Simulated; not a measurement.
# Relaxation around Cd on the Si site in Si₃N₄

Cd on the Si site in Si₃N₄, a crystal with space group P6₃/m: charge state −1, in a supercell of 126 atoms whose total spin moment was set to 1 μB. The atoms were relaxed with PBEsol.

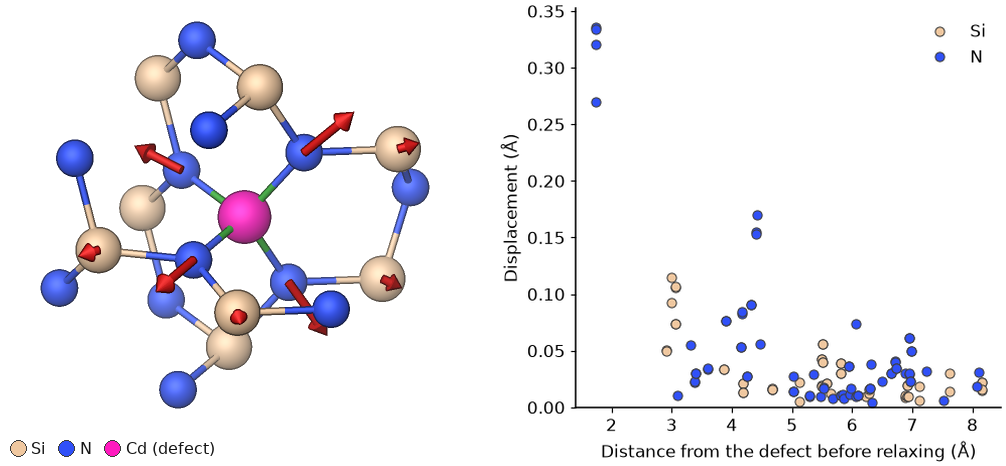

Left: the surroundings of the defect before relaxing, with arrows 4 times as long as the displacements. Right: how far each other atom moves.

The nearest neighbours of the Cd atom are four N. Their distance from it grows from 1.74 to 2.05 Å on average. The largest displacement of another atom is 0.34 Å; beyond 4.4 Å, half the shortest distance between a defect and its periodic image, no atom moves by more than 0.17 Å.

Measured cost: 7.3 min on 8 threads of Arm Neoverse V1, shared host (relaxation of atoms, PBEsol, spin-polarised, CdSi53N72, 126 atoms, charge -1, k-mesh 1×1×1, cutoff 420 eV).
